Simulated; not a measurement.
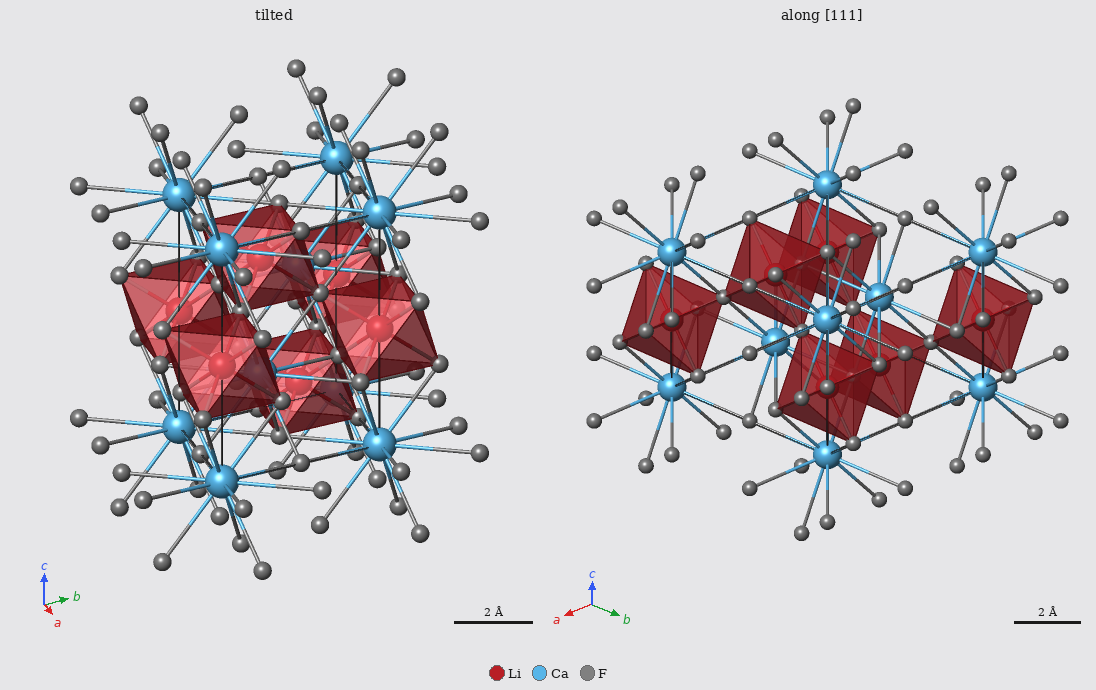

The image is a polyhedral drawing of a crystal, viewed slightly off an axis and along [111]. The edges of the conventional unit cell are marked. Some neighbours outside the box are added. Cell: a = 5.449 Å, b = 5.449 Å, c = 6.207 Å, α = 90.00°, β = 90.00°, γ = 120.00°.

State composition, symmetry and coordination.

- Formula: LiCaF3.
- The atoms follow space group R-3m (No. 166); the Bravais lattice is rhombohedral (trigonal R).
- One cell contains 3 Li, 3 Ca, 9 F, 15 atoms in all.
- The polyhedra are LiF6 octahedra; they share corners.
- Each Li has six F in an octahedral arrangement at about 1.9 Å. About every Ca there are twelve F in a cuboctahedral arrangement at about 2.6 to 2.7 Å. Each F atom is coordinated by four Ca and two Li in a distorted octahedral arrangement (about 2.6 to 2.7 Å to Ca, 1.9 Å to Li).
- The bonds build a three-dimensional framework.

The structure was taken from a structure listed in the Materials Project. The cell was then strained or its atoms displaced on purpose. A calculation with the program used it as input.

Time and hardware: the PBE single point behind this (5 atoms in its input) took 7.8 s of wall time on one thread (processor not recorded). The program was a development build.
